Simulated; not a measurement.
## Ru_Al (−1) in a 54-atom cell of AlN (F-43m)

One charge state (−1) of a substitutional impurity in AlN (F-43m), run in a cell of 54 host atoms with 1 Al taken out and 1 Ru put in.

Main program and level: unnamed code; plane-wave PAW DFT, r2SCAN; relaxation and single points of a defect supercell at fixed charge in a uniform background.

## (1) The starting structure

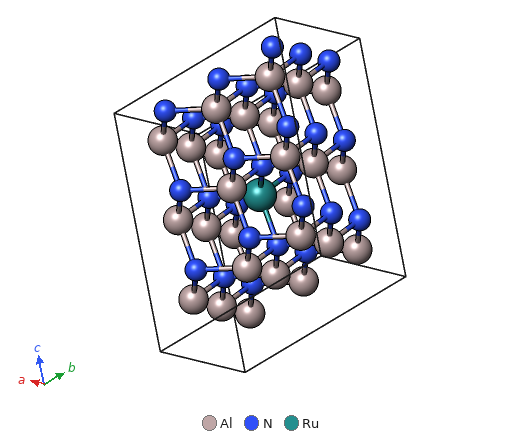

The cell as given, slightly off an axis (aluminium light grey, nitrogen blue, ruthenium teal).

The cell holds 54 atoms: 26 Al, 27 N and 1 Ru. Its edges and angles: a = 9.269 Å, b = 9.269 Å, c = 9.269 Å, α = 60.0°, β = 60.0°, γ = 60.0°. It derives from AlN (space group F-43m). Nearest the centre at fractional (0.333, 0.667, 0.667): Ru35 at 0.00 Å, N34 at 1.89 Å, N30 at 1.89 Å, N18 at 1.89 Å, N36 at 1.89 Å, Al23 at 3.09 Å, Al31 at 3.09 Å, Al5 at 3.09 Å. The cell carries charge −1.

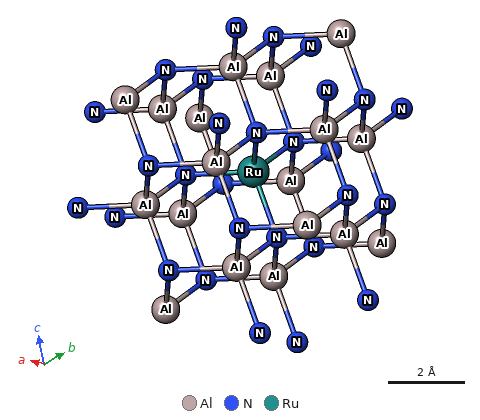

The atoms within 5 Å of the centre.

As a file:

```xyz
54
Lattice="0.0000 6.5542 6.5542 6.5542 0.0000 6.5542 6.5542 6.5542 0.0000" Properties=species:S:1:pos:R:3 pbc="T T T"
Al    0.0000    0.0000    0.0000
N     1.0924    1.0924    1.0924
Al    2.1847    2.1847    0.0000
N     3.2771    3.2771    1.0924
Al    4.3695    4.3695    0.0000
N     5.4618    5.4618    1.0924
Al    2.1847    0.0000    2.1847
N     3.2771    1.0924    3.2771
Al    4.3695    2.1847    2.1847
N     5.4618    3.2771    3.2771
Al    6.5542    4.3695    2.1847
N     7.6466    5.4618    3.2771
Al    4.3695    0.0000    4.3695
N     5.4618    1.0924    5.4618
Al    6.5542    2.1847    4.3695
N     7.6466    3.2771    5.4618
Al    8.7389    4.3695    4.3695
N     9.8313    5.4618    5.4618
Al    0.0000    2.1847    2.1847
N     1.0924    3.2771    3.2771
Al    2.1847    4.3695    2.1847
N     3.2771    5.4618    3.2771
Al    4.3695    6.5542    2.1847
N     5.4618    7.6466    3.2771
Al    2.1847    2.1847    4.3695
N     3.2771    3.2771    5.4618
Al    4.3695    4.3695    4.3695
N     5.4618    5.4618    5.4618
Al    6.5542    6.5542    4.3695
N     7.6466    7.6466    5.4618
Al    4.3695    2.1847    6.5542
N     5.4618    3.2771    7.6466
Al    6.5542    4.3695    6.5542
N     7.6466    5.4618    7.6466
Ru    8.7389    6.5542    6.5542
N     9.8313    7.6466    7.6466
Al    0.0000    4.3695    4.3695
N     1.0924    5.4618    5.4618
Al    2.1847    6.5542    4.3695
N     3.2771    7.6466    5.4618
Al    4.3695    8.7389    4.3695
N     5.4618    9.8313    5.4618
Al    2.1847    4.3695    6.5542
N     3.2771    5.4618    7.6466
Al    4.3695    6.5542    6.5542
N     5.4618    7.6466    7.6466
Al    6.5542    8.7389    6.5542
N     7.6466    9.8313    7.6466
Al    4.3695    4.3695    8.7389
N     5.4618    5.4618    9.8313
Al    6.5542    6.5542    8.7389
N     7.6466    7.6466    9.8313
Al    8.7389    8.7389    8.7389
N     9.8313    9.8313    9.8313
```

Known beforehand: the electronic dielectric constant, 4.64, and the static one, 8.51, computed on the host (DFPT, PBEsol, on the r2SCAN cell), and a cell off the functional's own equilibrium shifts the ionic part.

The cell's shortest repeat is 9.3 Å.

## (2) Relaxation, r2SCAN

Random displacements of about 0.05 Å break the site symmetry at the start, so that the relaxation can reach a distorted minimum if there is one. Forces are taken at one point at (¼, ¼, ¼). The cell holds 1 electron more than the neutral one, with a uniform background that keeps it neutral on the whole.

qm1.relax/input.yaml

```yaml
crystal:
  lattice:
    - [0.0, 6.55418986, 6.55418986]
    - [6.55418986, 0.0, 6.55418986]
    - [6.55418986, 6.55418986, 0.0]
  atoms:
    - { symbol: Al, position: [0.0, 0.0, 0.0] }
    - { symbol: "N", position: [0.08333333, 0.08333333, 0.08333333] }
    - { symbol: Al, position: [0.0, 0.0, 0.33333333] }
    - { symbol: "N", position: [0.08333333, 0.08333333, 0.41666667] }
    - { symbol: Al, position: [0.0, 0.0, 0.66666667] }
    - { symbol: "N", position: [0.08333333, 0.08333333, 0.75] }
    - { symbol: Al, position: [0.0, 0.33333333, 0.0] }
    - { symbol: "N", position: [0.08333333, 0.41666667, 0.08333333] }
    - { symbol: Al, position: [0.0, 0.33333333, 0.33333333] }
    - { symbol: "N", position: [0.08333333, 0.41666667, 0.41666667] }
    - { symbol: Al, position: [0.0, 0.33333333, 0.66666667] }
    - { symbol: "N", position: [0.08333333, 0.41666667, 0.75] }
    - { symbol: Al, position: [0.0, 0.66666667, 0.0] }
    - { symbol: "N", position: [0.08333333, 0.75, 0.08333333] }
    - { symbol: Al, position: [0.0, 0.66666667, 0.33333333] }
    - { symbol: "N", position: [0.08333333, 0.75, 0.41666667] }
    - { symbol: Al, position: [0.0, 0.66666667, 0.66666667] }
    - { symbol: "N", position: [0.08333333, 0.75, 0.75] }
    - { symbol: Al, position: [0.33333333, 0.0, 0.0] }
    - { symbol: "N", position: [0.41666667, 0.08333333, 0.08333333] }
    - { symbol: Al, position: [0.33333333, 0.0, 0.33333333] }
    - { symbol: "N", position: [0.41666667, 0.08333333, 0.41666667] }
    - { symbol: Al, position: [0.33333333, 0.0, 0.66666667] }
    - { symbol: "N", position: [0.41666667, 0.08333333, 0.75] }
    - { symbol: Al, position: [0.33333333, 0.33333333, 0.0] }
    - { symbol: "N", position: [0.41666667, 0.41666667, 0.08333333] }
    - { symbol: Al, position: [0.33333333, 0.33333333, 0.33333333] }
    - { symbol: "N", position: [0.41666667, 0.41666667, 0.41666667] }
    - { symbol: Al, position: [0.33333333, 0.33333333, 0.66666667] }
    - { symbol: "N", position: [0.41666667, 0.41666667, 0.75] }
    - { symbol: Al, position: [0.33333333, 0.66666667, 0.0] }
    - { symbol: "N", position: [0.41666667, 0.75, 0.08333333] }
    - { symbol: Al, position: [0.33333333, 0.66666667, 0.33333333] }
    - { symbol: "N", position: [0.41666667, 0.75, 0.41666667] }
    - { symbol: Ru, position: [0.33333333, 0.66666667, 0.66666667] }
    - { symbol: "N", position: [0.41666667, 0.75, 0.75] }
    - { symbol: Al, position: [0.66666667, 0.0, 0.0] }
    - { symbol: "N", position: [0.75, 0.08333333, 0.08333333] }
    - { symbol: Al, position: [0.66666667, 0.0, 0.33333333] }
    - { symbol: "N", position: [0.75, 0.08333333, 0.41666667] }
    - { symbol: Al, position: [0.66666667, 0.0, 0.66666667] }
    - { symbol: "N", position: [0.75, 0.08333333, 0.75] }
    - { symbol: Al, position: [0.66666667, 0.33333333, 0.0] }
    - { symbol: "N", position: [0.75, 0.41666667, 0.08333333] }
    - { symbol: Al, position: [0.66666667, 0.33333333, 0.33333333] }
    - { symbol: "N", position: [0.75, 0.41666667, 0.41666667] }
    - { symbol: Al, position: [0.66666667, 0.33333333, 0.66666667] }
    - { symbol: "N", position: [0.75, 0.41666667, 0.75] }
    - { symbol: Al, position: [0.66666667, 0.66666667, 0.0] }
    - { symbol: "N", position: [0.75, 0.75, 0.08333333] }
    - { symbol: Al, position: [0.66666667, 0.66666667, 0.33333333] }
    - { symbol: "N", position: [0.75, 0.75, 0.41666667] }
    - { symbol: Al, position: [0.66666667, 0.66666667, 0.66666667] }
    - { symbol: "N", position: [0.75, 0.75, 0.75] }
  host:
    repeats: [3, 3, 3]
    atoms:
      - { symbol: Al, position: [0.0, 0.0, 0.0] }
      - { symbol: "N", position: [0.25, 0.25, 0.25] }
total_charge: -1
basis:
  ecutwfc: 500
  xc_grid: 2
hamiltonian:
  xc: r2scan
  pseudopotentials: { kind: paw, paw: { folder: soft_1 } }
kpoints:
  mp_grid: { grid: [1, 1, 1], shift: [0.25, 0.25, 0.25] }
scf:
  occupations: { method: fixed }
  max_iter: 100
output:
  forces: true
  charged_corrections:
    epsilon: 4.64
    static_epsilon: 8.51
    defect_position: [0.333333, 0.666667, 0.666667]
relax:
  f_tol: 0.02
  max_steps: 80
  random_displacement: { amplitude: 0.05, seed: 7760 }
checkpoint:
  write: "../qm1.relax.run"
  compress: false
  write_wavefunctions: true
  write_every: 100000
```

Command:

```bash
$ dft run input.yaml --threads 4 --pin off --max-ram 7536MiB --backend cpu --events-out ev --progress --plain --runs-dir out
```

Numbers of over 12 decimals in the logs are rounded to 6 here.

Output:

```text
[... repeated set-up lines and file paths are left out, and long positions are rounded to six places ...]
Engine: dft, aarch64-unknown-linux-gnu
Pseudopotentials: kind: paw
Pseudopotential: Al, paw, valence charge 3, recommended cutoff 500 eV (meta_gga), soft_1/Al.paw
Pseudopotential: N, paw, valence charge 5, recommended cutoff 500 eV (meta_gga), soft_1/N.paw
Pseudopotential: Ru, paw, valence charge 16, recommended cutoff 500 eV (meta_gga), soft_1/Ru.paw
Functional definition: r2SCAN
  parameter k0 = 0.174
  parameter k1 = 0.065
  parameter a1 = 4.9479
  exchange = r2scan_x(k0 = k0, k1 = k1, a1 = a1)
  correlation = r2scan_c
Crystal: 54 atoms, lattice volume = 563.102 Å³
Basis set: ecut = 500 eV, 14331 PW (Γ), exchange–correlation on 144×144×144 points (8 copies of the dense FFT grid, shifted against one another)
Bands: 169, of which v1, the nominal top of the filled ones, is band 115 counted from 1 (114 counted from 0)
Symmetry: 1 space group operations
k-points: 1
Non-local potential: Al, projectors of the file, l = 0: 2, l = 1: 2, l = 2: 1
Non-local potential: N, projectors of the file, l = 0: 2, l = 1: 2, l = 2: 1
Non-local potential: Ru, projectors of the file, l = 0: 3, l = 1: 2, l = 2: 2, l = 3: 1
PAW form: soft (Blöchl's): semilocal exchange-correlation on the pseudo side does not see the compensation charge
PAW frozen core: Al, regenerated for the run's functional (the file was generated under x = pbe(κ = 0.804, μ = 0.219515), c = pbe(β = 0.066725))
PAW frozen core: N, regenerated for the run's functional (the file was generated under x = pbe(κ = 0.804, μ = 0.219515), c = pbe(β = 0.066725))
PAW frozen core: Ru, regenerated for the run's functional (the file was generated under x = pbe(κ = 0.804, μ = 0.219515), c = pbe(β = 0.066725))
PAW one-centre angular grid: Al, 302 points (default); XC on 160 Gauss nodes
PAW one-centre angular grid: N, 302 points (default); XC on 160 Gauss nodes
PAW one-centre angular grid: Ru, 590 points (default); XC on 160 Gauss nodes
Initial density: superposition of atomic densities (chi_scale 0.1, normalization cell, long waves kept (reshape's long-wave potential 0.06 eV rms))
Initial wavefunctions: pseudopotential atomic-orbital guess
Functional: x = r2scan, c = r2scan; τ floored in thin density (d = 2e-4 eV/Å³)
SCF iter   1: F=—  HF=-30420.629579 eV  |F-HF|=—  |Δ(HF+E_count)|=         —  Δρ=1.32e-1  dr2=1.19e2  dr2_τ=1.45e1  ethr=3.10e-3  ⟨swp⟩=4.0  Hψ=545  notcnv=0  defer=51
preconditioner: auto → Resta (q_TF=auto, 2.350 Å⁻¹)  ε∞=3.5  [insulator: Δε(μ)=0.195 eV  Ē_g=14.882 eV  n_scr=136 (ndim 8)  ℏωp=23.3 eV  f_vac=0.000  ε∞_Penn≈3.5]
SCF iter   2: F=—  HF=-30393.696170 eV  |F-HF|=—  |Δ(HF+E_count)|=    2.69e1  Δρ=5.09e-2  dr2=1.20e1  dr2_τ=3.09e0  ethr=3.10e-3  ⟨swp⟩=4.0  Hψ=414  notcnv=0  defer=52
SCF iter   3: F=—  HF=-30396.057108 eV  |F-HF|=—  |Δ(HF+E_count)|=    2.36e0  Δρ=3.49e-2  dr2=1.00e1  dr2_τ=8.98e-1  ethr=3.10e-3  ⟨swp⟩=3.0  Hψ=300  notcnv=0  defer=51
SCF iter   4: F=—  HF=-30395.993613 eV  |F-HF|=—  |Δ(HF+E_count)|=   6.35e-2  Δρ=2.16e-2  dr2=3.61e0  dr2_τ=3.08e-1  ethr=3.10e-3  ⟨swp⟩=3.0  Hψ=295  notcnv=0  defer=52
SCF iter   5: F=—  HF=-30395.804590 eV  |F-HF|=—  |Δ(HF+E_count)|=   1.89e-1  Δρ=9.96e-3  dr2=8.91e-1  dr2_τ=1.80e-2  ethr=1.57e-3  ⟨swp⟩=2.0  Hψ=182  notcnv=0  defer=52
SCF iter   6: F=—  HF=-30395.745319 eV  |F-HF|=—  |Δ(HF+E_count)|=   5.93e-2  Δρ=3.13e-3  dr2=9.24e-2  dr2_τ=2.96e-3  ethr=3.87e-4  ⟨swp⟩=2.0  Hψ=170  notcnv=0  defer=52
SCF iter   7: F=—  HF=-30395.741126 eV  |F-HF|=—  |Δ(HF+E_count)|=   4.19e-3  Δρ=1.09e-3  dr2=5.24e-3  dr2_τ=6.24e-4  ethr=4.02e-5  ⟨swp⟩=2.0  Hψ=182  notcnv=0  defer=52
SCF iter   8: F=—  HF=-30395.741298 eV  |F-HF|=—  |Δ(HF+E_count)|=   1.72e-4  Δρ=2.95e-4  dr2=7.09e-4  dr2_τ=5.63e-5  ethr=2.28e-6  ⟨swp⟩=2.0  Hψ=170  notcnv=0  defer=52
SCF iter   9: F=—  HF=-30395.741321 eV  |F-HF|=—  |Δ(HF+E_count)|=   2.31e-5  Δρ=1.09e-4  dr2=6.20e-5  dr2_τ=5.49e-6  ethr=3.08e-7  ⟨swp⟩=2.0  Hψ=168  notcnv=0  defer=52
SCF iter  10: F=-30395.741339 eV  HF=-30395.741340 eV  |F-HF|=1.16e-6  |Δ(HF+E_count)|=   1.86e-5  Δρ=4.42e-5  dr2=8.16e-6  dr2_τ=1.14e-6  ethr=4.35e-9  ⟨swp⟩=3.0  Hψ=494  notcnv=0
SCF 1 converged in 10 iterations: F = -30395.741339 eV  dr2 = 8.16e-6
  greatest PAW one-centre occupation: 1.000 electrons in one spin orbital (limit 2), on the Ru atom at site 34 (counted from 0), in its partial waves of l = 1
relax step   1: F+E_penalty+E_count = -30395.74133853 eV  Δ(F+E_penalty+E_count) = +0.000e0 eV  max|allowed force component| = 3.581e0 eV/Å  Δτ_max = 0.0000 Å  (10 SCF iters, dr2 threshold 1.00e-5 eV, accepted)
[... the SCF cycles and remarks between the steps are left out from here to the last step ...]
relax step   2: F+E_penalty+E_count = -30397.86248681 eV  Δ(F+E_penalty+E_count) = -2.121e0 eV  max|allowed force component| = 1.857e0 eV/Å  Δτ_max = 0.1240 Å  (7 SCF iters, dr2 threshold 1.00e-4 eV, accepted)
relax step   3: F+E_penalty+E_count = -30398.66253148 eV  Δ(F+E_penalty+E_count) = -8.000e-1 eV  max|allowed force component| = 3.858e-1 eV/Å  Δτ_max = 0.1345 Å  (7 SCF iters, dr2 threshold 1.00e-4 eV, accepted)
relax step   4: F+E_penalty+E_count = -30398.70570780 eV  Δ(F+E_penalty+E_count) = -4.318e-2 eV  max|allowed force component| = 2.744e-1 eV/Å  Δτ_max = 0.0220 Å  (6 SCF iters, dr2 threshold 9.30e-6 eV, accepted)
relax step   5: F+E_penalty+E_count = -30398.73160801 eV  Δ(F+E_penalty+E_count) = -2.590e-2 eV  max|allowed force component| = 4.028e-1 eV/Å  Δτ_max = 0.0399 Å  (7 SCF iters, dr2 threshold 4.71e-6 eV, accepted)
relax step   6: F+E_penalty+E_count = -30398.78126750 eV  Δ(F+E_penalty+E_count) = -4.966e-2 eV  max|allowed force component| = 5.667e-1 eV/Å  Δτ_max = 0.0555 Å  (6 SCF iters, dr2 threshold 8.21e-5 eV, accepted)
relax step   7: F+E_penalty+E_count = -30399.04409969 eV  Δ(F+E_penalty+E_count) = -2.628e-1 eV  max|allowed force component| = 5.126e-1 eV/Å  Δτ_max = 0.1978 Å  (7 SCF iters, dr2 threshold 1.00e-4 eV, accepted)
relax step   8: F+E_penalty+E_count = -30399.05992553 eV  Δ(F+E_penalty+E_count) = -1.583e-2 eV  max|allowed force component| = 7.130e-1 eV/Å  Δτ_max = 0.1951 Å  (7 SCF iters, dr2 threshold 1.00e-4 eV, accepted)
relax step   9: F+E_penalty+E_count = -30399.13832312 eV  Δ(F+E_penalty+E_count) = -7.840e-2 eV  max|allowed force component| = 1.521e-1 eV/Å  Δτ_max = 0.0982 Å  (7 SCF iters, dr2 threshold 1.00e-4 eV, accepted)
relax step  10: F+E_penalty+E_count = -30399.14712738 eV  Δ(F+E_penalty+E_count) = -8.804e-3 eV  max|allowed force component| = 6.415e-2 eV/Å  Δτ_max = 0.0207 Å  (7 SCF iters, dr2 threshold 1.45e-6 eV, accepted)
relax step  11: F+E_penalty+E_count = -30399.14813491 eV  Δ(F+E_penalty+E_count) = -1.008e-3 eV  max|allowed force component| = 1.059e-1 eV/Å  Δτ_max = 0.0095 Å  (7 SCF iters, accepted)
relax step  12: F+E_penalty+E_count = -30399.14853544 eV  Δ(F+E_penalty+E_count) = -4.005e-4 eV  max|allowed force component| = 5.604e-2 eV/Å  Δτ_max = 0.0059 Å  (5 SCF iters, dr2 threshold 1.99e-6 eV, accepted)
relax step  13: F+E_penalty+E_count = -30399.14870017 eV  Δ(F+E_penalty+E_count) = -1.647e-4 eV  max|allowed force component| = 2.390e-3 eV/Å  Δτ_max = 0.0025 Å  (5 SCF iters, dr2 threshold 8.80e-7 eV, accepted)
iter 1 solved again at ethr=1.01e-10 eV; its pass at ethr=3.10e-3 eV (dr2=2.31e-7 eV) is discarded
SCF iter   1: F=—  HF=-30399.148700 eV  |F-HF|=—  |Δ(HF+E_count)|=         —  Δρ=6.87e-6  dr2=2.32e-7  dr2_τ=1.50e-8  ethr=1.01e-10  ⟨swp⟩=1.0  Hψ=397  notcnv=0  defer=48
SCF iter   2: F=-30399.148700 eV  HF=-30399.148700 eV  |F-HF|=1.81e-8  |Δ(HF+E_count)|=   2.48e-8  Δρ=4.27e-6  dr2=9.17e-8  dr2_τ=1.28e-8  ethr=4.35e-11  ⟨swp⟩=2.0  Hψ=523  notcnv=0
SCF 14 converged in 2 iterations: F = -30399.148700 eV  dr2 = 9.17e-8
relax step  14: F+E_penalty+E_count = -30399.14870024 eV  Δ(F+E_penalty+E_count) = -6.736e-8 eV  max|allowed force component| = 2.103e-3 eV/Å  Δτ_max = 0.0000 Å  (2 SCF iters, accepted)
NSCF: frozen V_eff on 1 k-points
the band table was solved once a step of the walk had ended and its energy, with any forces and stress, was formed, with the checks that follow a solve (931 applications of the Hamiltonian). They found nothing against the state; [...]
iter 1 solved again at ethr=4.01e-11 eV; its pass at ethr=3.10e-3 eV (dr2=9.21e-8 eV) is discarded
SCF iter   1: F=—  HF=-30399.148700 eV  |F-HF|=—  |Δ(HF+E_count)|=         —  Δρ=4.27e-6  dr2=9.17e-8  dr2_τ=1.28e-8  ethr=4.01e-11  ⟨swp⟩=1.0  Hψ=472  notcnv=0
SCF iter   2: F=-30399.148700 eV  HF=-30399.148700 eV  |F-HF|=9.85e-9  |Δ(HF+E_count)|=   1.40e-8  Δρ=2.74e-6  dr2=4.06e-8  dr2_τ=5.19e-9  ethr=3.99e-11  ⟨swp⟩=4.0  Hψ=450  notcnv=0
SCF 15 converged in 2 iterations: F = -30399.148700 eV  dr2 = 4.06e-8
NSCF: frozen V_eff on 1 k-points
the band table was solved once a step of the walk had ended and its energy, with any forces and stress, was formed, with the checks that follow a solve (658 applications of the Hamiltonian). They found nothing against the state; [...]
SCF converged after 2 iterations
Free energy (F): -30399.148700 eV
Harris-Foulkes:  -30399.148700 eV  (|F-HF|=9.85e-9)
Internal energy: -30399.148700 eV  (E = F + TS)
E sigma→0 (E₀):  -30399.148700 eV
Fermi energy:    9.736190 eV
--- Per-component energies (eV) ---
  E_band       = 92.887102
  E_kinetic    = 4723.407236
  E_local      = -8503.379150  (includes V_loc(G=0)·N_el)
  E_nonlocal   = 1588.716657
  E_hartree    = 3230.631190
  E_xc         = -2736.777937
  E_vxc        = -3402.029328  (∫ρ·V_xc dr)
  E_paw        = -19383.931251  (= ΣΔE_a)
  E_vpaw       = -961.214877  (= ΣTr[D̂ρ^β])
  E_aug_tail   = 0.000524  (compensation charges beyond the density's cutoff)
  E_vtau       = 186.116631  (kinetic-family band-sum trace: ∫τ·v_τ [+ j·A + Jᵃ·Aᵃ] dr)
  E_ewald      = -9315.143956
  E_core_change = -2.672012  (= ΣΔE_core)
  E_smearing   = -0.000000  (= −TS)
  E_closure    = 0.000000  (closes the sum)
  E_deformation_potential = -17.497301  (in the stress; not in F)
  Σ components = -30399.148700   (vs F -30399.148700, Δ=0.00e0)
--- Forces (eV/Å), atoms counted from 1 ---
  atom   1  Al     0.00006584     0.00016207     0.00025030
  atom   2  N     -0.00194283    -0.00065824     0.00014607
  [... 2 atoms left out ...]
  atom   5  Al    -0.00195833    -0.00033498    -0.00034974
  [... 7 atoms left out ...]
  atom  13  Al    -0.00137488    -0.00087686    -0.00029433
  [... 4 atoms left out ...]
  atom  18  N     -0.00049913    -0.00028311    -0.00026244
  [... 4 atoms left out ...]
  atom  23  Al     0.00012801    -0.00138090     0.00116933
  [... 6 atoms left out ...]
  atom  30  N     -0.00054215    -0.00076326     0.00050362
  atom  31  Al     0.00039352     0.00108522    -0.00079983
  [... 2 atoms left out ...]
  atom  34  N     -0.00057507     0.00038459     0.00023121
  atom  35  Ru    -0.00267731    -0.00001878    -0.00060500
  atom  36  N     -0.00172605    -0.00125670    -0.00144934
  [... 16 atoms left out ...]
  atom  53  Al    -0.00217028     0.00058164     0.00055261
  [... 1 atom left out ...]
  max |Σ_I F_I| component: 3.31e-2 eV/Å
--- Charged-cell corrections in eV (Makov–Payne, q = -1.000 e, ε = 8.510) ---
  F (periodic)     = -30399.148700  (uncorrected; the corrections below are reported, never added to it)
  E_corr1          = +0.295917  (monopole, q²α_M/2εL)
  F Makov-Payne    = -30398.852784  (F + E_corr1; no measured alignment; for a localised charge, not one spread in a band: unchecked)
  no potential alignment in this run, which stands beside a crystal: run the host's input off dft write-host-input, and read the two finished runs by dft place-levels (neither reads a slab, a wire or a sheet, whose cell leaves a vacuum)
--- Band table (eV) ---
  k-point 0: bands = ["-65.0325", "-34.8360", "-34.8359", "-33.3697", [... 161 left out ...] "18.3120", "18.4019", "18.4020", "18.7968"]
--- Relaxed structure (14 steps of the walk, 14 accepted, 0 SCFs on fresh bases) ---
  F+E_penalty+E_count = -30399.14870024 eV   max|allowed force component| = 2.103e-3 eV/Å
  atoms:
    - { symbol: Al, position: [0.002542, 0.000367, -0.000906] }
    - { symbol: N, position: [0.084920, 0.084466, 0.083206] }
    [... 2 atoms left out ...]
    - { symbol: Al, position: [0.000333, 0.005045, 0.666821] }
    [... 7 atoms left out ...]
    - { symbol: Al, position: [0.000328, 0.668078, 0.003801] }
    [... 4 atoms left out ...]
    - { symbol: N, position: [0.064674, 0.759132, 0.757886] }
    [... 4 atoms left out ...]
    - { symbol: Al, position: [0.337448, -0.001918, 0.668802] }
    [... 6 atoms left out ...]
    - { symbol: N, position: [0.426442, 0.397373, 0.757879] }
    - { symbol: Al, position: [0.337443, 0.670101, -0.003221] }
    [... 2 atoms left out ...]
    - { symbol: N, position: [0.426439, 0.759119, 0.396130] }
    - { symbol: Ru, position: [0.315223, 0.647932, 0.646685] }
    - { symbol: N, position: [0.427097, 0.759767, 0.758463] }
    [... 16 atoms left out ...]
    - { symbol: Al, position: [0.665416, 0.670113, 0.668808] }
    [... 1 atom left out ...]
```

Run time: 2 min. Hardware: 4 threads of Arm Neoverse V1, shared host; peak memory 1.2 GiB; 7.6 min of CPU time.

(Part 1 of 2 ends here.)

[Logs are printed without paths, hosts, clocks, repeated set-up lines and the standing remarks that a program may print on its own settings, such as how far it seeks lower states.]

[Hosts, paths, dates, database ids (printed as entryN), source tags and the programs' standing remarks are cut or masked in the printed files.]

[A defect's name tells the site on which it was built; relaxed atoms can leave that site.]

[For some hosts the program warned that the k-mesh of the response run may be too coarse for force constants and the static dielectric constant; such warnings are not shown here.]
